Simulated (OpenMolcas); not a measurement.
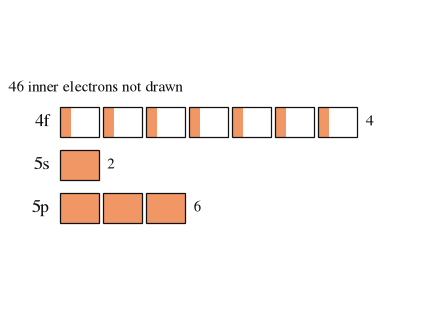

*The outer shells of the leading configuration of the lowest level: a box for each of the 2l + 1 orbitals, shaded by the share of the shell that is filled, with the electron count at the right.*

**Nd²⁺: multiconfigurational calculation (part 1 of 2)**

Nd²⁺, among 6 point charges of −1.5 e at 2.54 Å, tetragonal octahedron (D4h), axial distortion 1.19, whose field is part of the energies. Computed at this level: state-averaged CASSCF, active space 4 electrons in the shell 4f, basis ANO-RCC-VDZP, DKH2 scalar Hamiltonian, spin-orbit coupling by RASSI with atomic mean-field integrals (OpenMolcas).

### Log (extracts)
```
--- SEWARD ---
Basis set label: ND.ANO-RCC...7S6P4D2F1G.

      Electronic valence basis set:
      ------------------
      Associated Effective Charge  60.000000 au
      Associated Actual Charge     60.000000 au
      Nuclear Model: Point charge

      Shell  nPrim  nBasis  Cartesian Spherical Contaminant
         s      25       7        X
         p      22       6        X
         d      15       4                 X
         f      11       2                 X
         g       4       1                 X
                  Relativistic Douglas-Kroll-Hess integrals:
                    - DKH order of Hamiltonian: 2
                    - DKH order of Properties : 0
                  Atomic mean-field integrals
--- RASSCF ---
Wave function specifications:
      -----------------------------

      Number of closed shell electrons          54
      Number of electrons in active shells       4
      Max number of holes in RAS1 space          0
      Max nr of electrons in RAS3 space          0
      Number of inactive orbitals               27
      Number of active orbitals                  7
      Number of secondary orbitals              34
      Spin quantum number                      2.0
      State symmetry                             1
Orbital specifications:
      -----------------------

      Symmetry species                           1   2
                                                ag  au
      Frozen orbitals                            0   0
      Inactive orbitals                         15  12
      Active orbitals                            0   7
      RAS1 orbitals                              0   0
      RAS2 orbitals                              0   7
      RAS3 orbitals                              0   0
      Secondary orbitals                        21  13
      Deleted orbitals                           0   0
      Number of basis functions                 36  32
      Number of CSFs                            35
      Number of root(s) required                35
      Iter CI   SX   CI       RASSCF       Energy    max ROT     max BLB   max BLB  Level Ln srch  Step   QN
          iter iter root      energy       change     param      element    value   shift minimum  type update
 Nr of preliminary CI iterations:   1
      Total energies have been shifted. Add                -9000.00 au
        1   1   10    0  -618.94904177    0.00E+00   3.52E-02   12  25 2  5.52E-02*  0.84   0.00    SX    NO
        2   1    9    0  -618.95946328   -1.04E-02*  6.52E-03   14  27 1 -2.56E-02*  0.75   0.00    SX    NO
        3   1    9    0  -618.96060701   -1.14E-03*  4.89E-03   12  25 2  6.69E-03*  0.77   0.00    SX    NO
        4   1    9    0  -618.96079527   -1.88E-04*  2.80E-03   11  21 2  3.63E-03*  0.76   0.00    SX    NO
        5   1    8    0  -618.96083752   -4.23E-05* -3.71E-03   11  21 2  1.48E-03*  0.76   1.50    QN   YES
        6   1    8    0  -618.96085496   -1.74E-05* -9.54E-04   15  16 1 -3.60E-04*  0.76   1.15    QN   YES
        7   1    7    0  -618.96085595   -9.92E-07*  4.63E-04   15  16 1 -2.37E-04*  0.76   1.41    QN   YES
        8   1    6    0  -618.96085618   -2.28E-07* -9.05E-05   11  21 2 -7.28E-05   0.76   1.23    QN   YES
        9   1    6    0  -618.96085621   -2.44E-08*  2.49E-05   11  21 2 -2.60E-05   0.76   1.26    QN   YES
       10   1    5    0  -618.96085621   -2.92E-09   6.19E-06   15  16 1  1.24E-05   0.76   1.26    QN   YES
      Convergence after 10 iterations
       11   1    5    0  -618.96085621   -3.42E-10   6.19E-06   15  16 1  3.51E-06   0.76   1.26    QN   YES
      Natural orbitals and occupation numbers for root  1
      sym 2:   0.410774   0.013052   0.986951   0.412286   0.992962   0.591328   0.592647
      Natural orbitals and occupation numbers for root  2
      sym 2:   0.013052   0.412286   0.992962   0.410774   0.986951   0.592647   0.591328
      Natural orbitals and occupation numbers for root  3
      sym 2:   0.482316   0.797670   0.561826   0.482316   0.519899   0.594148   0.561826
::    RASSCF root number  1 Total energy:  -9619.02240208
::    RASSCF root number  2 Total energy:  -9619.02240208
::    RASSCF root number  3 Total energy:  -9619.02229033
::    RASSCF root number  4 Total energy:  -9619.02222685
::    RASSCF root number  5 Total energy:  -9619.02222599
::    RASSCF root number  6 Total energy:  -9619.02209314
::    RASSCF root number  7 Total energy:  -9619.02181987
::    RASSCF root number  8 Total energy:  -9619.02181987
::    RASSCF root number  9 Total energy:  -9619.02162763
::    RASSCF root number 10 Total energy:  -9619.02025402
::    RASSCF root number 11 Total energy:  -9619.02019211
::    RASSCF root number 12 Total energy:  -9619.02019211
::    RASSCF root number 13 Total energy:  -9619.02013850
::    RASSCF root number 14 Total energy:  -9618.96244764
::    RASSCF root number 15 Total energy:  -9618.96178370
::    RASSCF root number 16 Total energy:  -9618.96178370
::    RASSCF root number 17 Total energy:  -9618.96125660
::    RASSCF root number 18 Total energy:  -9618.96125530
::    RASSCF root number 19 Total energy:  -9618.96104446
::    RASSCF root number 20 Total energy:  -9618.95944903
::    RASSCF root number 21 Total energy:  -9618.95944903
::    RASSCF root number 22 Total energy:  -9618.92766650
::    RASSCF root number 23 Total energy:  -9618.92687688
::    RASSCF root number 24 Total energy:  -9618.92687688
::    RASSCF root number 25 Total energy:  -9618.92679939
::    RASSCF root number 26 Total energy:  -9618.92643816
::    RASSCF root number 27 Total energy:  -9618.92594648
::    RASSCF root number 28 Total energy:  -9618.92461897
::    RASSCF root number 29 Total energy:  -9618.92461897
::    RASSCF root number 30 Total energy:  -9618.92459049
--- RASSCF ---
Wave function specifications:
      -----------------------------

      Number of closed shell electrons          54
      Number of electrons in active shells       4
      Max number of holes in RAS1 space          0
      Max nr of electrons in RAS3 space          0
      Number of inactive orbitals               27
      Number of active orbitals                  7
      Number of secondary orbitals              34
      Spin quantum number                      1.0
      State symmetry                             1
Orbital specifications:
      -----------------------

      Symmetry species                           1   2
                                                ag  au
      Frozen orbitals                            0   0
      Inactive orbitals                         15  12
      Active orbitals                            0   7
      RAS1 orbitals                              0   0
      RAS2 orbitals                              0   7
      RAS3 orbitals                              0   0
      Secondary orbitals                        21  13
      Deleted orbitals                           0   0
      Number of basis functions                 36  32
      Number of CSFs                           210
      Number of root(s) required               162
      Iter CI   SX   CI       RASSCF       Energy    max ROT     max BLB   max BLB  Level Ln srch  Step   QN
          iter iter root      energy       change     param      element    value   shift minimum  type update
 Nr of preliminary CI iterations:   1
        1   1    0    0 -9618.87903370    0.00E+00   0.00E+00   13  26 2 -6.78E-03*  0.00   0.00    SX    NO
      Natural orbitals and occupation numbers for root  1
      sym 2:   0.529290   0.600469   0.606815   0.600469   0.578397   0.555270   0.529290
      Natural orbitals and occupation numbers for root  2
      sym 2:   0.521520   0.544644   0.611430   0.599887   0.558651   0.577091   0.586777
      Natural orbitals and occupation numbers for root  3
      sym 2:   0.521520   0.611430   0.599887   0.577091   0.586777   0.558651   0.544644
::    RASSCF root number  1 Total energy:  -9618.95037807
::    RASSCF root number  2 Total energy:  -9618.95033218
::    RASSCF root number  3 Total energy:  -9618.95033218
::    RASSCF root number  4 Total energy:  -9618.95025806
::    RASSCF root number  5 Total energy:  -9618.95004397
::    RASSCF root number  6 Total energy:  -9618.94990959
::    RASSCF root number  7 Total energy:  -9618.94990959
::    RASSCF root number  8 Total energy:  -9618.94968957
::    RASSCF root number  9 Total energy:  -9618.94967490
::    RASSCF root number 10 Total energy:  -9618.94950421
::    RASSCF root number 11 Total energy:  -9618.94950421
::    RASSCF root number 12 Total energy:  -9618.94949407
::    RASSCF root number 13 Total energy:  -9618.94949407
::    RASSCF root number 14 Total energy:  -9618.94941598
::    RASSCF root number 15 Total energy:  -9618.94941533
::    RASSCF root number 16 Total energy:  -9618.93144259
::    RASSCF root number 17 Total energy:  -9618.93128233
::    RASSCF root number 18 Total energy:  -9618.93105456
::    RASSCF root number 19 Total energy:  -9618.93105456
::    RASSCF root number 20 Total energy:  -9618.93070357
::    RASSCF root number 21 Total energy:  -9618.93070357
::    RASSCF root number 22 Total energy:  -9618.93013263
::    RASSCF root number 23 Total energy:  -9618.92832158
::    RASSCF root number 24 Total energy:  -9618.92786708
::    RASSCF root number 25 Total energy:  -9618.92786708
::    RASSCF root number 26 Total energy:  -9618.92754245
::    RASSCF root number 27 Total energy:  -9618.92359949
::    RASSCF root number 28 Total energy:  -9618.92358317
::    RASSCF root number 29 Total energy:  -9618.92330508
::    RASSCF root number 30 Total energy:  -9618.92330133
--- RASSCF ---
Wave function specifications:
      -----------------------------

      Number of closed shell electrons          54
      Number of electrons in active shells       4
      Max number of holes in RAS1 space          0
      Max nr of electrons in RAS3 space          0
      Number of inactive orbitals               27
      Number of active orbitals                  7
      Number of secondary orbitals              34
      Spin quantum number                      0.0
      State symmetry                             1
Orbital specifications:
      -----------------------

      Symmetry species                           1   2
                                                ag  au
      Frozen orbitals                            0   0
      Inactive orbitals                         15  12
      Active orbitals                            0   7
      RAS1 orbitals                              0   0
      RAS2 orbitals                              0   7
      RAS3 orbitals                              0   0
      Secondary orbitals                        21  13
      Deleted orbitals                           0   0
      Number of basis functions                 36  32
      Number of CSFs                           196
      Number of root(s) required               162
      Iter CI   SX   CI       RASSCF       Energy    max ROT     max BLB   max BLB  Level Ln srch  Step   QN
          iter iter root      energy       change     param      element    value   shift minimum  type update
 Nr of preliminary CI iterations:   1
        1   1    0    0 -9618.81821674    0.00E+00   0.00E+00   13  26 2 -1.17E-02*  0.00   0.00    SX    NO
      Natural orbitals and occupation numbers for root  1
      sym 2:   0.399068   0.739539   0.429165   0.930985   0.429165   0.673011   0.399068
      Natural orbitals and occupation numbers for root  2
      sym 2:   0.490934   0.704132   0.253513   0.877235   0.718393   0.608112   0.347682
      Natural orbitals and occupation numbers for root  3
      sym 2:   0.347682   0.877235   0.718393   0.608112   0.253513   0.490934   0.704132
::    RASSCF root number  1 Total energy:  -9618.90742202
::    RASSCF root number  2 Total energy:  -9618.90735261
::    RASSCF root number  3 Total energy:  -9618.90735261
::    RASSCF root number  4 Total energy:  -9618.90717950
::    RASSCF root number  5 Total energy:  -9618.90710961
::    RASSCF root number  6 Total energy:  -9618.90681516
::    RASSCF root number  7 Total energy:  -9618.90681516
::    RASSCF root number  8 Total energy:  -9618.90639190
::    RASSCF root number  9 Total energy:  -9618.90638311
::    RASSCF root number 10 Total energy:  -9618.90586765
::    RASSCF root number 11 Total energy:  -9618.90586765
::    RASSCF root number 12 Total energy:  -9618.90523125
::    RASSCF root number 13 Total energy:  -9618.90523087
::    RASSCF root number 14 Total energy:  -9618.90440019
::    RASSCF root number 15 Total energy:  -9618.90440019
::    RASSCF root number 16 Total energy:  -9618.90321952
::    RASSCF root number 17 Total energy:  -9618.90321924
::    RASSCF root number 18 Total energy:  -9618.89361433
::    RASSCF root number 19 Total energy:  -9618.89342823
::    RASSCF root number 20 Total energy:  -9618.89250545
::    RASSCF root number 21 Total energy:  -9618.89250545
::    RASSCF root number 22 Total energy:  -9618.89228886
::    RASSCF root number 23 Total energy:  -9618.88480251
::    RASSCF root number 24 Total energy:  -9618.88480251
::    RASSCF root number 25 Total energy:  -9618.88408632
::    RASSCF root number 26 Total energy:  -9618.88404303
::    RASSCF root number 27 Total energy:  -9618.88370985
::    RASSCF root number 28 Total energy:  -9618.88147488
::    RASSCF root number 29 Total energy:  -9618.88066512
::    RASSCF root number 30 Total energy:  -9618.88066512
```

(Continued in part 2.) Outcome of the run: converged.

The OpenMolcas run behind this took 67 s of wall time on one thread (processor not recorded). The command was `OMP_NUM_THREADS=1 MOLCAS_MEM=2252 MOLCAS_PROJECT=a pymolcas a.inp > a.log`.
